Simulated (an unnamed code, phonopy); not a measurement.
# CaS (Oldhamite, Fm-3m): a volume series of phonon spectra, part 3 of 3

Which modes of CaS (Oldhamite) drive its thermal expansion?

What experiment has found for this phase:
- heat capacity C_P per formula unit 47.4 J/mol/K near room temperature (given in “High-Throughput Prediction of Finite-Temperature Properties using the Quasi-Harmonic Approximation”, 2016, arXiv:1603.06924)

unnamed code; DFT LDA, scalar-relativistic, plane waves, PAW.

So far. Step 8 (Single point at a scaled cell, V/V0 0.985): The run ends at a pressure of 1.06 GPa. Step 9 (Lattice dynamics at this volume, V/V0 0.985): No mode is imaginary beyond numerical noise at the solved wavevectors. The highest zone-centre mode (no LO–TO term) moved by +3.2 % for a volume change of -1.5 %.

The database entry behind the starting cell differs from later determinations by our own check (0.1 to 0.3 % short, probably kX units), so it need not match the best structure at ambient conditions.

## Step 10: A cell at another volume, V/V0 1.03

Symmetry fixes every atom, so a single point at the scaled cell gives the energy and pressure of this member.

The cell differs from the one that the last finished run ended in (a 3.914 → 3.973 Å, b 3.914 → 3.973 Å, c 3.914 → 3.973 Å).

Input file input.yaml:

```yaml
crystal:
  lattice:
    - [0.0, 2.8094292315, 2.8094292315]
    - [2.8094292315, 0.0, 2.8094292315]
    - [2.8094292315, 2.8094292315, 0.0]
  atoms:
    - { symbol: Ca, position: [0.0, 0.0, 0.0] }
    - { symbol: S, position: [0.5, 0.5, 0.5] }
kpoints:
  mp_grid: { grid: [8, 8, 8] }
hamiltonian:
  xc: lda
scf:
  occupations: { method: fixed }
output:
  forces: true
  stress: true
  eigenvalues: true
```

On the command line:

```bash
$ dft run input.yaml --threads 4 --pin off --max-ram 16384MiB --backend cpu --events-out ev --progress --plain --runs-dir out
```

Numbers of over 12 decimals in the logs are rounded to 6 here.

The log of the run:

```text
[...]
Crystal: 2 atoms, lattice volume = 44.349 Å³
Basis set: ecut = 420 eV, 893 PW (Γ)
Bands: 12, of which v1, the nominal top of the filled ones, is band 8 counted from 1 (7 counted from 0)
Symmetry: 48 space group operations
[...]
k-points: 29 of 512
[...]
--- Band table (eV; the first three rows and the last of 29) ---
  k-point 0: bands = [... 4 lower, -5.2718, 6.1680, 6.1680, 6.1680, 10.1215, 10.1215, 10.1215, 10.2992]
  k-point 1: bands = [... 4 lower, -5.1497, 5.4520, 5.9135, 5.9135, 10.1413, 10.3653, 10.3653, 11.0927]
  k-point 2: bands = [... 4 lower, -4.8393, 4.2077, 5.4237, 5.4237, 10.2779, 10.9808, 10.9808, 12.3304]
  k-point 28: bands = [... 4 lower, -4.4500, 4.2681, 4.2681, 4.4917, 10.8520, 10.8520, 12.1004, 12.6177]
[key lines of the parts left out:]
SCF converged after 6 iterations
Free energy (F): -2646.692663 eV
Fermi energy:    6.168040 eV
P = ⅓ Tr σ = -1.8706 GPa (-18.706 kbar)
```

The job ended after 0.34 s (4 threads of Intel Xeon Platinum 8488C (Sapphire Rapids), shared host; peak memory 0.32 GiB).

The run ends at a pressure of -1.87 GPa.

## Step 11: Phonons, V/V0 1.03

Phonons at this volume give one point of F(V, T); meshes stay fixed along the series.

input.yaml, the sections that differ from step 10:

```yaml
output:
  eigenvalues: true
phonons:
  method: dfpt
  dielectric: true
  rigid_motions: translations
  qmesh: [4, 4, 4]
  temperatures: { t_max: 1000, t_step: 50 }
  qpath:
    path:
      - [[0.0, 0.0, 0.0], [0.5, 0.0, 0.5], [0.625, 0.25, 0.625]]
      - [[0.375, 0.375, 0.75], [0.0, 0.0, 0.0], [0.5, 0.5, 0.5], [0.5, 0.25, 0.75], [0.5, 0.0, 0.5]]
    npoints: 10
# crystal, kpoints, hamiltonian, scf: as in step 10
```

The log of the run:

```text
[...]
Crystal: 2 atoms, lattice volume = 44.349 Å³
Basis set: ecut = 420 eV, 893 PW (Γ), exchange–correlation on 54×54×54 points (8 copies of the dense FFT grid, shifted against one another)
Bands: 12, of which v1, the nominal top of the filled ones, is band 8 counted from 1 (7 counted from 0)
Symmetry: 48 space group operations
k-points: 59 of 512 (irreducible under 8 space group operations, time reversal used)
[...]
optical modes at Γ + LO–TO along q̂ = [0.0000, 1.0000, 0.0000]:
      ω (cm⁻¹)  modes    IR ((D/Å)²/amu)
        227.51      2            14.3887
        341.97      1             7.1943
  optical modes at Γ + LO–TO along q̂ = [0.0000, 0.0000, 1.0000]:
      ω (cm⁻¹)  modes    IR ((D/Å)²/amu)
        227.51      2            14.3887
        341.97      1             7.1943
--- Phonons (arbitrary-q DFPT): 8 irreducible q on the 4×4×4 mesh ---
[...]
interpolated dispersion: 63 rows × 6 modes
[...]
[key lines of the parts left out:]
SCF converged after 7 iterations
Free energy (F): -2646.692664 eV
Fermi energy:    6.168101 eV
```

Run time: 40 s. Hardware: 4 threads; peak memory 0.95 GiB.

No mode is imaginary beyond numerical noise at the solved wavevectors. The highest zone-centre mode (no LO–TO term) moved by -6.2 % for a volume change of +3.0 %.

## Step 12: Single point at a scaled cell, V/V0 0.97

Symmetry fixes every atom, so a single point at the scaled cell gives the energy and pressure of this member.

The cell differs from the one that the last finished run ended in (a 3.973 → 3.894 Å, b 3.973 → 3.894 Å, c 3.973 → 3.894 Å).

input.yaml, the sections that differ from step 11:

```yaml
crystal:
  lattice:
    - [0.0, 2.7537822738, 2.7537822738]
    - [2.7537822738, 0.0, 2.7537822738]
    - [2.7537822738, 2.7537822738, 0.0]
  atoms:
    - { symbol: Ca, position: [0.0, 0.0, 0.0] }
    - { symbol: S, position: [0.5, 0.5, 0.5] }
output:
  forces: true
  stress: true
  eigenvalues: true
# kpoints, hamiltonian, scf: as in step 11
# phonons: removed
```

The log of the run:

```text
[...]
Crystal: 2 atoms, lattice volume = 41.766 Å³
Basis set: ecut = 420 eV, 869 PW (Γ)
Bands: 12, of which v1, the nominal top of the filled ones, is band 8 counted from 1 (7 counted from 0)
Symmetry: 48 space group operations
[...]
k-points: 29 of 512
[...]
--- Band table (eV; the first three rows and the last of 29) ---
  k-point 0: bands = [... 4 lower, -4.8133, 6.8419, 6.8419, 6.8419, 10.7575, 10.7575, 10.7575, 11.3791]
  k-point 1: bands = [... 4 lower, -4.6715, 6.0866, 6.5532, 6.5532, 10.8202, 11.0214, 11.0214, 11.9793]
  k-point 2: bands = [... 4 lower, -4.3106, 4.7623, 6.0085, 6.0085, 10.9858, 11.6870, 11.6870, 13.1805]
  k-point 28: bands = [... 4 lower, -3.8893, 4.8277, 4.8277, 5.0326, 11.5720, 11.5720, 12.9551, 13.5471]
[key lines of the parts left out:]
SCF converged after 6 iterations
Free energy (F): -2646.691664 eV
Fermi energy:    6.841905 eV
P = ⅓ Tr σ = 2.2048 GPa (22.048 kbar)
```

It took 0.33 s on 4 threads; peak memory 0.32 GiB; 0.81 s of CPU time.

The run ends at a pressure of 2.20 GPa.

## Step 13: Phonons, V/V0 0.97

Phonons at this volume give one point of F(V, T); meshes stay fixed along the series.

input.yaml, the sections that differ from step 12:

```yaml
output:
  eigenvalues: true
phonons:
  method: dfpt
  dielectric: true
  rigid_motions: translations
  qmesh: [4, 4, 4]
  temperatures: { t_max: 1000, t_step: 50 }
  qpath:
    path:
      - [[0.0, 0.0, 0.0], [0.5, 0.0, 0.5], [0.625, 0.25, 0.625]]
      - [[0.375, 0.375, 0.75], [0.0, 0.0, 0.0], [0.5, 0.5, 0.5], [0.5, 0.25, 0.75], [0.5, 0.0, 0.5]]
    npoints: 10
# crystal, kpoints, hamiltonian, scf: as in step 12
```

The log of the run:

```text
[...]
Crystal: 2 atoms, lattice volume = 41.766 Å³
Basis set: ecut = 420 eV, 869 PW (Γ), exchange–correlation on 54×54×54 points (8 copies of the dense FFT grid, shifted against one another)
Bands: 12, of which v1, the nominal top of the filled ones, is band 8 counted from 1 (7 counted from 0)
Symmetry: 48 space group operations
k-points: 59 of 512 (irreducible under 8 space group operations, time reversal used)
[...]
optical modes at Γ + LO–TO along q̂ = [0.0000, 1.0000, 0.0000]:
      ω (cm⁻¹)  modes    IR ((D/Å)²/amu)
        258.08      2            14.3020
        364.69      1             7.1510
  optical modes at Γ + LO–TO along q̂ = [0.0000, 0.0000, 1.0000]:
      ω (cm⁻¹)  modes    IR ((D/Å)²/amu)
        258.08      2            14.3020
        364.69      1             7.1510
--- Phonons (arbitrary-q DFPT): 8 irreducible q on the 4×4×4 mesh ---
[...]
interpolated dispersion: 63 rows × 6 modes
[...]
[key lines of the parts left out:]
SCF converged after 7 iterations
Free energy (F): -2646.691666 eV
Fermi energy:    6.841940 eV
```

The job ended after 42 s (4 threads; peak memory 0.91 GiB; 2.6 min of CPU time).

LO-TO term included. The phonon branches at the labelled points (cm⁻¹):

```csv
point,branch 1,branch 2,branch 3,branch 4,branch 5,branch 6
Γ,0,0,0,258,258,365
X,122,122,186,267,267,285
U,155,174,193,250,278,281
jump to K,155,174,193,250,278,281
Γ,0,0,0,258,258,365
L,184,184,221,221,281,294
W,161,161,217,242,278,278
X,122,122,186,267,267,285
```

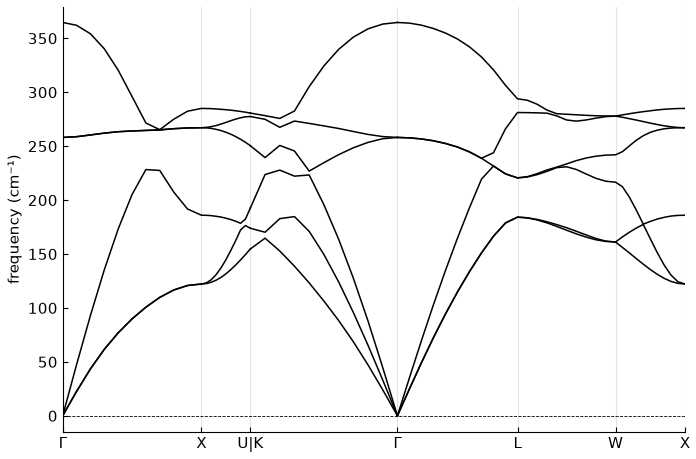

Phonon branches along the path.

No mode is imaginary beyond numerical noise at the solved wavevectors. The highest zone-centre mode (no LO–TO term) moved by +6.4 % for a volume change of -3.0 %.

## Step 14: A cell at another volume, V/V0 1.05

Symmetry fixes every atom, so a single point at the scaled cell gives the energy and pressure of this member.

The cell differs from the one that the last finished run ended in (a 3.894 → 3.999 Å, b 3.894 → 3.999 Å, c 3.894 → 3.999 Å).

input.yaml, the sections that differ from step 13:

```yaml
crystal:
  lattice:
    - [0.0, 2.8274967971, 2.8274967971]
    - [2.8274967971, 0.0, 2.8274967971]
    - [2.8274967971, 2.8274967971, 0.0]
  atoms:
    - { symbol: Ca, position: [0.0, 0.0, 0.0] }
    - { symbol: S, position: [0.5, 0.5, 0.5] }
output:
  forces: true
  stress: true
  eigenvalues: true
# kpoints, hamiltonian, scf: as in step 13
# phonons: removed
```

The log of the run:

```text
[...]
Crystal: 2 atoms, lattice volume = 45.210 Å³
Basis set: ecut = 420 eV, 893 PW (Γ)
Bands: 12, of which v1, the nominal top of the filled ones, is band 8 counted from 1 (7 counted from 0)
Symmetry: 48 space group operations
[...]
k-points: 29 of 512
[...]
--- Band table (eV; the first three rows and the last of 29) ---
  k-point 0: bands = [... 4 lower, -5.4125, 5.9615, 5.9615, 5.9615, 9.9224, 9.9224, 9.9224, 9.9683]
  k-point 1: bands = [... 4 lower, -5.2962, 5.2575, 5.7170, 5.7170, 9.9250, 10.1600, 10.1600, 10.7690]
  k-point 2: bands = [... 4 lower, -5.0005, 4.0379, 5.2435, 5.2435, 10.0563, 10.7599, 10.7599, 12.0660]
  k-point 28: bands = [... 4 lower, -4.6219, 4.0979, 4.0979, 4.3257, 10.6277, 10.6277, 11.8347, 12.3288]
[key lines of the parts left out:]
SCF converged after 6 iterations
Free energy (F): -2646.679596 eV
Fermi energy:    5.961533 eV
P = ⅓ Tr σ = -2.9720 GPa (-29.720 kbar)
```

Elapsed: 0.47 s, on 4 threads; peak memory 0.34 GiB; 1.2 s of CPU time.

The run ends at a pressure of -2.97 GPa.

## Step 15: Lattice dynamics at this volume, V/V0 1.05

Phonons at this volume give one point of F(V, T); meshes stay fixed along the series.

input.yaml, the sections that differ from step 14:

```yaml
output:
  eigenvalues: true
phonons:
  method: dfpt
  dielectric: true
  rigid_motions: translations
  qmesh: [4, 4, 4]
  temperatures: { t_max: 1000, t_step: 50 }
  qpath:
    path:
      - [[0.0, 0.0, 0.0], [0.5, 0.0, 0.5], [0.625, 0.25, 0.625]]
      - [[0.375, 0.375, 0.75], [0.0, 0.0, 0.0], [0.5, 0.5, 0.5], [0.5, 0.25, 0.75], [0.5, 0.0, 0.5]]
    npoints: 10
# crystal, kpoints, hamiltonian, scf: as in step 14
```

The log of the run:

```text
[...]
Crystal: 2 atoms, lattice volume = 45.210 Å³
Basis set: ecut = 420 eV, 893 PW (Γ), exchange–correlation on 54×54×54 points (8 copies of the dense FFT grid, shifted against one another)
Bands: 12, of which v1, the nominal top of the filled ones, is band 8 counted from 1 (7 counted from 0)
Symmetry: 48 space group operations
k-points: 59 of 512 (irreducible under 8 space group operations, time reversal used)
[...]
optical modes at Γ + LO–TO along q̂ = [0.0000, 1.0000, 0.0000]:
      ω (cm⁻¹)  modes    IR ((D/Å)²/amu)
        217.73      2            14.4317
        334.93      1             7.2158
  optical modes at Γ + LO–TO along q̂ = [0.0000, 0.0000, 1.0000]:
      ω (cm⁻¹)  modes    IR ((D/Å)²/amu)
        217.73      2            14.4317
        334.93      1             7.2158
--- Phonons (arbitrary-q DFPT): 8 irreducible q on the 4×4×4 mesh ---
[...]
interpolated dispersion: 63 rows × 6 modes
[...]
[key lines of the parts left out:]
SCF converged after 7 iterations
Free energy (F): -2646.679598 eV
Fermi energy:    5.961578 eV
```

It took 55 s on 4 threads; peak memory 0.94 GiB; 3.3 min of CPU time.

LO-TO term included. The phonon branches at the labelled points (cm⁻¹):

```
    point  branch 1  branch 2  branch 3  branch 4  branch 5  branch 6
        Γ         0         0         0       218       218       335
        X       122       122       182       223       223       240
        U       143       171       182       210       236       239
jump to K       143       171       182       210       236       239
        Γ         0         0         0       218       218       335
        L       156       156       191       191       257       270
        W       159       159       190       215       233       233
        X       122       122       182       223       223       240
```

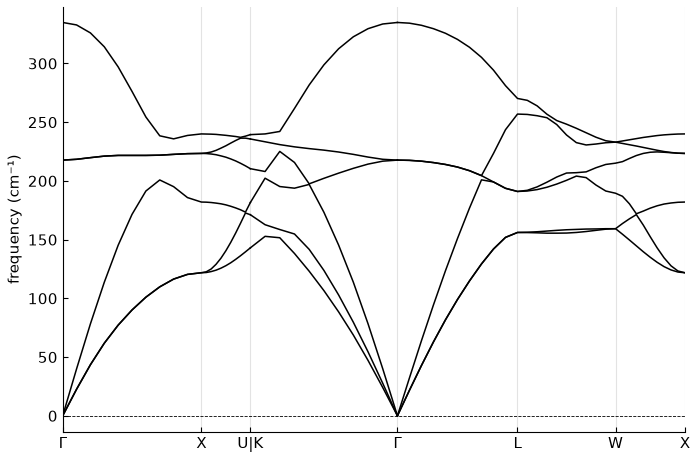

Phonon branches along the path.

No mode is imaginary beyond numerical noise at the solved wavevectors. The highest zone-centre mode (no LO–TO term) moved by -10.2 % for a volume change of +5.0 %.

## Step 16: How the modes move with volume

This step: DFT LDA, scalar-relativistic, plane waves, PAW (phonopy 4.10.0).

This step gave:

| Property | Result |
| --- | --- |
| share of modes with a negative Grüneisen parameter | 0.015 |

Mean Grüneisen, by row:

```
T (K)  heat-capacity-weighted mean  root mean square
   50                        1.068             1.288
  100                        1.321             1.486
  200                        1.405             1.547
  300                        1.421             1.558
  500                        1.429             1.564
  800                        1.432             1.566
```

Mean mode Grueneisen parameter against wavenumber:

```
wavenumber (cm⁻¹)  mean mode Grueneisen parameter
                6                               -
               29                           0.985
               41                           0.435
               65                           0.736
               88                           0.722
              112                           0.714
              123                            0.69
              147                            0.99
              170                            1.39
              182                           0.745
              206                            1.39
              229                            1.87
              241                            1.95
              264                            1.81
              288                            1.18
              311                            1.07
              323                            1.06
              346                            1.07
```

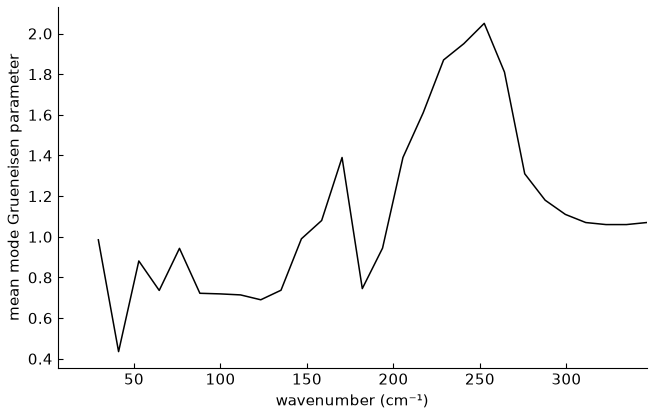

Mean mode Grueneisen parameter against wavenumber.

Volume series, by row:

```
 V/V0  V (Å³/atom)  pressure (GPa)  E - E0 (meV/atom)  gap (eV)  zero-point energy (meV/atom)  lowest on the path (cm⁻¹)  highest at Gamma without the LO-TO term (cm⁻¹)
 0.97        20.88           2.205              4.349     1.885                         40.48                          0                                           258.1
0.985        21.21           1.065              1.069      1.93                         39.58                          0                                           250.2
    1        21.53            0.01                  0     1.973                         38.68                          0                                           242.6
1.015        21.85          -0.967              0.977     2.014                         37.81                          0                                             235
 1.03        22.17          -1.871               3.85     2.053                         36.96                          0                                           227.5
 1.05        22.61          -2.972              10.38     2.101                         35.84                          0                                           217.7
```

Table of optical frequency at Gamma without the LO-TO term, mode 4 by V/V0:

```
  V/V0  optical frequency at Gamma without the LO-TO term, mode 4 (cm⁻¹)
0.9700                                                               258
0.9850                                                               250
1.0000                                                               243
1.0150                                                               235
1.0300                                                               228
1.0500                                                               218
```

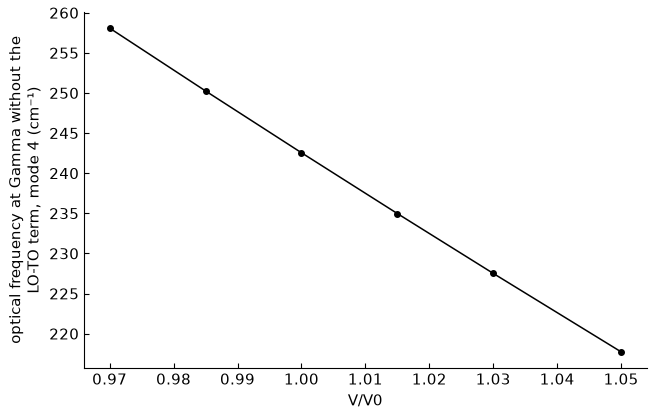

Optical frequency at Gamma without the LO-TO term, mode 4 against V/V0.

Grüneisen at points, by row:

```csv
point,branch,frequency (cm⁻¹),mode Grüneisen parameter
Γ,4,242.5,2.1
Γ,6,353,1.07
X,1,122.2,0.02
X,3,185.1,0.22
X,4,250.3,2.21
X,6,267.1,2.16
U,1,150.1,0.98
U,2,173.4,0.15
U,3,188.5,0.74
U,4,234.9,2.16
U,5,262.6,1.85
U,6,263,2.19
K,1,150.1,0.98
K,2,173.4,0.15
K,3,188.5,0.74
K,4,234.9,2.16
K,5,262.6,1.85
K,6,263,2.19
L,1,173.3,2.06
L,3,209.1,1.79
L,5,271.7,1.13
L,6,284.5,1.06
W,1,160.8,0.11
W,3,205.9,1.68
W,4,231.6,1.48
W,5,260.4,2.19
```

## Step 17: Free-energy fit

Numbers from this step:

| Quantity | Value |
| --- | --- |
| volume expansion coefficient at 300 K | 39.87 1e-6/K |
| isothermal bulk modulus at 300 K | 63.56 GPa |
| C_P at 300 K | 23.35 J/mol-atom/K |
| Grüneisen parameter at 300 K | 1.452 |

Energy (each curve on its own zero) against volume; values in meV/atom:

| volume (Å³/atom) | static | F at 0 K | F at 300 K | F at 900 K |
| --- | --- | --- | --- | --- |
| 20.883 | 4.35 | 6.61 | 9.02 | 17.3 |
| 21.206 | 1.07 | 2.42 | 3.92 | 8.98 |
| 21.529 | 0 | 0.46 | 1.03 | 2.88 |
| 21.852 | 0.98 | 0.56 | 0.17 | -1.22 |
| 22.174 | 3.85 | 2.58 | 1.21 | -3.46 |
| 22.605 | 10.4 | 8 | 5.28 | -3.82 |

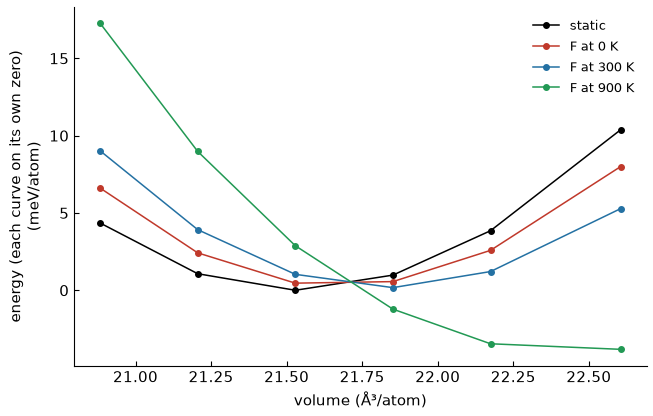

Energy (each curve on its own zero), plotted against volume.

Phonopy-qha, vinet fit of F(V) at each temperature; no electronic free energy. Qha vinet, by row:

| T (K) | fitted volume (Å³/atom) | alpha_V (1e-6/K) | B_T (GPa) | C_P (J/mol-atom/K) | Grueneisen |
| --- | --- | --- | --- | --- | --- |
| 100 | 21.69 | 19.67 | 66.03 | 12.74 | 1.322 |
| 150 | 21.71 | 29.5 | 65.48 | 18.18 | 1.396 |
| 200 | 21.75 | 34.76 | 64.86 | 20.92 | 1.426 |
| 250 | 21.79 | 37.84 | 64.22 | 22.43 | 1.442 |
| 300 | 21.83 | 39.87 | 63.56 | 23.35 | 1.452 |
| 350 | 21.88 | 41.35 | 62.88 | 23.96 | 1.461 |
| 400 | 21.92 | 42.54 | 62.2 | 24.4 | 1.468 |
| 450 | 21.97 | 43.55 | 61.51 | 24.74 | 1.474 |
| 500 | 22.02 | 44.46 | 60.81 | 25.02 | 1.481 |
| 550 | 22.07 | 45.32 | 60.1 | 25.25 | 1.487 |
| 600 | 22.12 | 46.13 | 59.38 | 25.45 | 1.493 |
| 650 | 22.17 | 46.94 | 58.66 | 25.64 | 1.499 |
| 700 | 22.22 | 47.73 | 57.93 | 25.82 | 1.506 |
| 750 | 22.28 | 48.53 | 57.19 | 25.98 | 1.512 |
| 800 | 22.33 | 49.35 | 56.44 | 26.15 | 1.518 |

Table of volume expansion coefficient, phonopy-qha, Vinet by temperature:

| temperature (K) | volume expansion coefficient, phonopy-qha, Vinet (1e-6/K) |
| --- | --- |
| 75 | 12.4 |
| 125 | 25.4 |
| 175 | 32.5 |
| 200 | 34.8 |
| 250 | 37.8 |
| 300 | 39.9 |
| 350 | 41.4 |
| 375 | 42.0 |
| 425 | 43.1 |
| 475 | 44.0 |
| 525 | 44.9 |
| 550 | 45.3 |
| 600 | 46.1 |
| 650 | 46.9 |
| 700 | 47.7 |
| 725 | 48.1 |
| 775 | 48.9 |
| 825 | 49.8 |

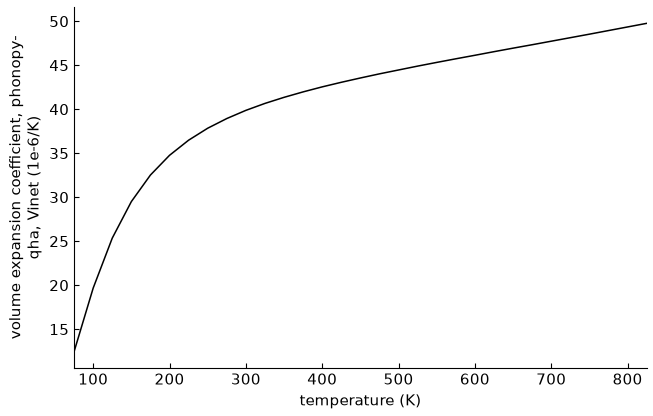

Volume expansion coefficient, phonopy-qha, Vinet, plotted against temperature.

The fit gives a volume expansion of 39.9 × 10⁻⁶/K at 300 K.

## Step 18: What came out

- volume expansion coefficient at 300 K: 39.87 1e-6/K
- isothermal bulk modulus at 300 K: 63.56 GPa
- C_P at 300 K: 23.35 J/mol-atom/K
- Grüneisen parameter at 300 K: 1.452
- mean mode Grüneisen parameter at 300 K: 1.42

What this shows: Near room temperature CaS (Oldhamite) expands by 39.9 × 10⁻⁶/K in volume by LDA, with C_P = 23.4 J/(mol K) per mole of atoms and B_T = 63.6 GPa. The table stops at 825 K because beyond it the fitted volume comes within 1 % of the largest computed cell, where the fit loses its support. C_P at room temperature is 94 % of the classical 3R an atom. A measured heat capacity per formula unit near room temperature is 47.4 J/mol/K (arXiv:1603.06924); the calculated 46.7 J/mol/K differs by -1 %. The heat-capacity-weighted Grüneisen parameter goes from 1.07 at 50 K to 1.43 at 800 K. Weighting γ by the density of states and each mode's heat capacity at 300 K, modes below 120 cm⁻¹ give about 4 % of the sum of γC that drives the expansion, those up to 240 cm⁻¹ 53 % and the rest 43 %. Among the labelled points γ is largest for branch 4 at X (250 cm⁻¹, 2.2) and smallest for branch 1 at X (122 cm⁻¹, 0.02). The PAW files were made for PBE and are used here under another functional, for which the program regenerates the frozen cores.

[Logs are printed without paths, hosts, clocks, repeated set-up lines and the standing remarks that a program may print on its own settings, such as how far it seeks lower states.]

[Hosts, paths, dates, database ids (printed as entryN), source tags and the programs' standing remarks are cut or masked in the printed files.]

[A step with changed settings may run another functional than the one named; its input shows which.]

[Of the runs on displaced cells, only some may be shown.]
